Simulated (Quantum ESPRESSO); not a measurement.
## Dielectric function and optical constants of TePb

Wanted: where TePb starts to absorb, how strongly, and its refractive index.

Program: Quantum ESPRESSO 7.5. Level of theory: DFT, PBE, plane waves with norm-conserving potentials (PseudoDojo), scalar-relativistic, independent-particle optical response without local fields and without the non-local commutator. Results are calculated unless marked as measured.

### 1. Set-up

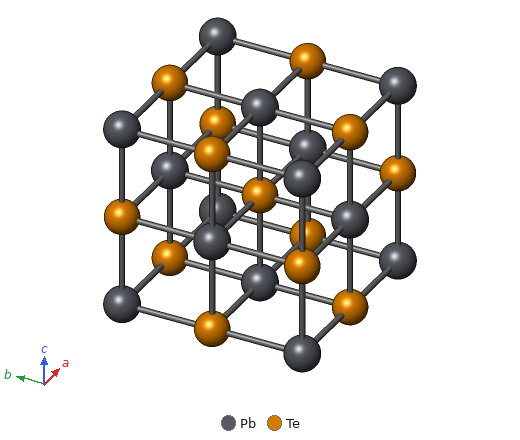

The cell as given, from a free direction (lead dark grey, tellurium orange). This picture shows the conventional cell, with its axes. Some periodic images of atoms are drawn too.

### 2. Ground state

First the ground state: is it a metal or has it a gap?

This step: DFT, PBE, plane waves with norm-conserving potentials (PseudoDojo), scalar-relativistic, ground state (Quantum ESPRESSO 7.5).

The input, scf.in:

```
&control
  calculation = 'scf'
  prefix = 'x'
  outdir = './tmp'
  pseudo_dir = './'
  verbosity = 'high'
/
&system
  ibrav = 0
  nat = 2
  ntyp = 2
  ecutwfc = 70
  occupations = 'smearing'
  smearing = 'fd'
  degauss = 0.003675
  nbnd = 19
/
&electrons
  conv_thr = 1e-09
  electron_maxstep = 100
/
ATOMIC_SPECIES
  Pb 1.0 Pb.upf
  Te 1.0 Te.upf
CELL_PARAMETERS angstrom
  0.000000000000 3.231000000000 3.231000000000
  3.231000000000 0.000000000000 3.231000000000
  3.231000000000 3.231000000000 0.000000000000
ATOMIC_POSITIONS crystal
  Pb 0.000000000000 0.000000000000 0.000000000000
  Te 0.500000000000 0.500000000000 0.500000000000
K_POINTS automatic
  6 6 6 0 0 0
```

Started as:

```console
$ mpirun -n 4 pw.x -nk 4 -in scf.in
```

The log of the run:

```text
for quantum simulation of materials; please cite

     using ibrav=0 with symmetry is DISCOURAGED, use correct ibrav instead

     G-vector sticks info
     --------------------
     sticks:   dense  smooth     PW     G-vecs:    dense   smooth      PW
     Sum        1417    1417    421                35845    35845    5601

     Using Slab Decomposition

     bravais-lattice index     =            0
     lattice parameter (alat)  =       8.6348  a.u.
     unit-cell volume          =     455.2369 (a.u.)^3
     number of atoms/cell      =            2
     number of atomic types    =            2
     number of electrons       =        30.00
     number of Kohn-Sham states=           19
     kinetic-energy cutoff     =      70.0000  Ry
     charge density cutoff     =     280.0000  Ry
     scf convergence threshold =      1.0E-09
     mixing beta               =       0.7000
     number of iterations used =            8  plain     mixing
     Exchange-correlation= PBE
                           (   1   4   3   4   0   0   0)

     celldm(1)=   8.634771  celldm(2)=   0.000000  celldm(3)=   0.000000
     celldm(4)=   0.000000  celldm(5)=   0.000000  celldm(6)=   0.000000

     crystal axes: (cart. coord. in units of alat)
               a(1) = (   0.000000   0.707107   0.707107 )
               a(2) = (   0.707107   0.000000   0.707107 )
               a(3) = (   0.707107   0.707107   0.000000 )

     reciprocal axes: (cart. coord. in units 2 pi/alat)
               b(1) = ( -0.707107  0.707107  0.707107 )
               b(2) = (  0.707107 -0.707107  0.707107 )
               b(3) = (  0.707107  0.707107 -0.707107 )

     ./Pb.upf
     Pseudo is Norm-conserving + core correction, Zval = 14.0
     Generated using ONCVPSP code by D. R. Hamann
     Using radial grid of 1678 points,  6 beta functions with:
                l(1) =   0
                l(2) =   0
                l(3) =   1
                l(4) =   1
                l(5) =   2
                l(6) =   2

     ./Te.upf
     Pseudo is Norm-conserving + core correction, Zval = 16.0
     Generated using ONCVPSP code by D. R. Hamann
     Using radial grid of 1294 points,  6 beta functions with:
                l(1) =   0
                l(2) =   0
                l(3) =   1
                l(4) =   1
                l(5) =   2
                l(6) =   2

     atomic species   valence    mass     pseudopotential
     Pb               14.00     1.00000     Pb( 1.00)
     Te               16.00     1.00000     Te( 1.00)

     48 Sym. Ops., with inversion, found

                                    s                        frac. trans.

     [... symmetry matrices left out ...]
   Cartesian axes

     site n.     atom                  positions (alat units)
         1        Pb     tau(   1) = (   0.0000000   0.0000000   0.0000000  )
         2        Te     tau(   2) = (   0.7071068   0.7071068   0.7071068  )

   Crystallographic axes

     site n.     atom                  positions (cryst. coord.)
         1        Pb     tau(   1) = (  0.0000000  0.0000000  0.0000000  )
         2        Te     tau(   2) = (  0.5000000  0.5000000  0.5000000  )

     number of k points=    16  Fermi-Dirac smearing, width (Ry)=  0.0037
                       cart. coord. in units 2pi/alat
        k(    1) = (   0.0000000   0.0000000   0.0000000), wk =   0.0092593
        k(    2) = (   0.1178511   0.1178511  -0.1178511), wk =   0.0740741
        k(    3) = (   0.2357023   0.2357023  -0.2357023), wk =   0.0740741
        k(    4) = (  -0.3535534  -0.3535534   0.3535534), wk =   0.0370370
        k(    5) = (   0.2357023   0.0000000  -0.0000000), wk =   0.0555556
        k(    6) = (   0.3535534   0.1178511  -0.1178511), wk =   0.2222222
        k(    7) = (  -0.2357023  -0.4714045   0.4714045), wk =   0.2222222
        k(    8) = (  -0.1178511  -0.3535534   0.3535534), wk =   0.2222222
        k(    9) = (   0.0000000  -0.2357023   0.2357023), wk =   0.1111111
        k(   10) = (   0.4714045   0.0000000  -0.0000000), wk =   0.0555556
        k(   11) = (  -0.1178511  -0.5892557   0.5892557), wk =   0.2222222
        k(   12) = (  -0.0000000  -0.4714045   0.4714045), wk =   0.1111111
        k(   13) = (  -0.7071068   0.0000000   0.0000000), wk =   0.0277778
        k(   14) = (  -0.2357023  -0.4714045   0.7071068), wk =   0.2222222
        k(   15) = (  -0.1178511  -0.3535534   0.5892557), wk =   0.2222222
        k(   16) = (  -0.7071068   0.2357023   0.0000000), wk =   0.1111111

                       cryst. coord.
[...]
k(    9) = (   0.0000000   0.1666667  -0.1666667), wk =   0.1111111
        k(   10) = (  -0.0000000   0.3333333   0.3333333), wk =   0.0555556
        k(   11) = (   0.0000000   0.3333333  -0.5000000), wk =   0.2222222
        k(   12) = (   0.0000000   0.3333333  -0.3333333), wk =   0.1111111
        k(   13) = (   0.0000000  -0.5000000  -0.5000000), wk =   0.0277778
        k(   14) = (   0.1666667   0.3333333  -0.5000000), wk =   0.2222222
        k(   15) = (   0.1666667   0.3333333  -0.3333333), wk =   0.2222222
        k(   16) = (   0.1666667  -0.5000000  -0.3333333), wk =   0.1111111

     Dense  grid:    35845 G-vectors     FFT dimensions: (  45,  45,  45)

     Initial potential from superposition of free atoms

     starting charge      29.9977, renormalised to      30.0000
     Starting wfcs are   18 randomized atomic wfcs +    1 random wfcs

     Self-consistent Calculation

     iteration #  1     ecut=    70.00 Ry     beta= 0.70
     Davidson diagonalization with overlap

            58 MiB given to the printing process from OS
            28 MiB allocation reported by mallinfo(arena+hblkhd)
------------------
     ethr =  1.00E-02,  avg # of iterations =  3.3

     Threshold (ethr) on eigenvalues was too large:
     Diagonalizing with lowered threshold

     Davidson diagonalization with overlap

            64 MiB given to the printing process from OS
            32 MiB allocation reported by mallinfo(arena+hblkhd)
------------------
     ethr =  1.14E-04,  avg # of iterations =  3.1

     total energy              =    -350.52962539 Ry
     estimated scf accuracy    <       0.03306383 Ry

     iteration #  2     ecut=    70.00 Ry     beta= 0.70
     Davidson diagonalization with overlap

            73 MiB given to the printing process from OS
            42 MiB allocation reported by mallinfo(arena+hblkhd)
------------------
     ethr =  1.10E-04,  avg # of iterations =  3.1

     total energy              =    -350.53807916 Ry
     estimated scf accuracy    <       0.01315239 Ry

     iteration #  3     ecut=    70.00 Ry     beta= 0.70
     Davidson diagonalization with overlap

            74 MiB given to the printing process from OS
            44 MiB allocation reported by mallinfo(arena+hblkhd)
------------------
     ethr =  4.38E-05,  avg # of iterations =  2.6

     total energy              =    -350.54116543 Ry
     estimated scf accuracy    <       0.00019448 Ry

     iteration #  4     ecut=    70.00 Ry     beta= 0.70
     Davidson diagonalization with overlap

            75 MiB given to the printing process from OS
            45 MiB allocation reported by mallinfo(arena+hblkhd)
------------------
     ethr =  6.48E-07,  avg # of iterations =  3.2

     total energy              =    -350.54119548 Ry
     estimated scf accuracy    <       0.00001169 Ry

     iteration #  5     ecut=    70.00 Ry     beta= 0.70
     Davidson diagonalization with overlap

            76 MiB given to the printing process from OS
            46 MiB allocation reported by mallinfo(arena+hblkhd)
------------------
     ethr =  3.90E-08,  avg # of iterations =  2.0

     total energy              =    -350.54119812 Ry
     estimated scf accuracy    <       0.00000049 Ry

     iteration #  6     ecut=    70.00 Ry     beta= 0.70
     Davidson diagonalization with overlap

            77 MiB given to the printing process from OS
            47 MiB allocation reported by mallinfo(arena+hblkhd)
------------------
     ethr =  1.64E-09,  avg # of iterations =  2.7

     total energy              =    -350.54119820 Ry
     estimated scf accuracy    <       0.00000013 Ry

     iteration #  7     ecut=    70.00 Ry     beta= 0.70
     Davidson diagonalization with overlap

            78 MiB given to the printing process from OS
            48 MiB allocation reported by mallinfo(arena+hblkhd)
------------------
     ethr =  4.42E-10,  avg # of iterations =  2.0

     total energy              =    -350.54119824 Ry
     estimated scf accuracy    <       0.00000001 Ry

     iteration #  8     ecut=    70.00 Ry     beta= 0.70
     Davidson diagonalization with overlap

            79 MiB given to the printing process from OS
            49 MiB allocation reported by mallinfo(arena+hblkhd)
------------------
     ethr =  4.83E-11,  avg # of iterations =  2.0

     End of self-consistent calculation

          k = 0.0000 0.0000 0.0000 (  4573 PWs)   bands (ev):

   -27.1665 -27.1665 -27.1617 -27.1617 -27.1617  -7.6806  -7.6806  -7.6737
    -7.6737  -7.6737  -2.9887   3.4271   7.6943   7.6943   7.6943  13.1352
    13.1352  13.1352  14.8594

     occupation numbers
     1.0000   1.0000   1.0000   1.0000   1.0000   1.0000   1.0000   1.0000
     1.0000   1.0000   1.0000   1.0000   1.0000   1.0000   1.0000   0.0000
     0.0000   0.0000   0.0000

          k = 0.1179 0.1179-0.1179 (  4498 PWs)   bands (ev):

   -27.1663 -27.1663 -27.1616 -27.1615 -27.1615  -7.6843  -7.6843  -7.6731
    -7.6698  -7.6698  -2.7526   2.7012   7.7642   7.7642   8.0794  11.9479
    12.1865  12.1865  14.7393

     occupation numbers
     1.0000   1.0000   1.0000   1.0000   1.0000   1.0000   1.0000   1.0000
     1.0000   1.0000   1.0000   1.0000   1.0000   1.0000   1.0000   0.0000
     0.0000   0.0000   0.0000

          k = 0.2357 0.2357-0.2357 (  4546 PWs)   bands (ev):

   -27.1663 -27.1663 -27.1615 -27.1613 -27.1613  -7.6925  -7.6925  -7.6720
    -7.6609  -7.6609  -2.1084   1.3075   7.9743   7.9743   8.6528  10.5025
    10.8885  10.8885  15.6944

     occupation numbers
     1.0000   1.0000   1.0000   1.0000   1.0000   1.0000   1.0000   1.0000
     1.0000   1.0000   1.0000   1.0000   1.0000   1.0000   1.0000   0.0000
     0.0000   0.0000   0.0000

     [... further k points left out ...]

     the Fermi energy is     9.4040 ev

!    total energy              =    -350.54119824 Ry
     estimated scf accuracy    <          1.4E-10 Ry
     smearing contrib. (-TS)   =      -0.00000151 Ry
     internal energy E=F+TS    =    -350.54119673 Ry

     The total energy is F=E-TS. E is the sum of the following terms:
     one-electron contribution =    -133.49125046 Ry
     hartree contribution      =      81.89450517 Ry
     xc contribution           =     -89.25876041 Ry
     ewald contribution        =    -209.68569103 Ry

     convergence has been achieved in   8 iterations

     XML data file, charge density, pseudopotentials, collected wavefunctions

                                        0.00s GPU  (     154 calls)

=------------------------------------------------------------------------------=
   JOB DONE.
=------------------------------------------------------------------------------=
```

Run time: 6.8 s. Hardware: 4 MPI ranks of Arm Neoverse V1, shared host; peak memory 0.08 GiB.

Read-outs, printed or worked out from the files:

- total energy: -350.5 Ry
- gap on the k-mesh: 0.7358 eV
- direct gap on the mesh: 0.7358 eV

There is a gap, 0.74 eV on this mesh (points off the mesh can give less), so no carriers' term is needed.

(Part 1 of 2 ends here.)

[Machine, clock, banner and «Message from routine» lines are left out of the logs.]

[Logs are printed without paths, hosts, clocks, repeated set-up lines and the standing remarks that a program may print on its own settings, such as how far it seeks lower states.]

[Hosts, paths, dates, database ids (printed as entryN), source tags and the programs' standing remarks are cut or masked in the printed files.]
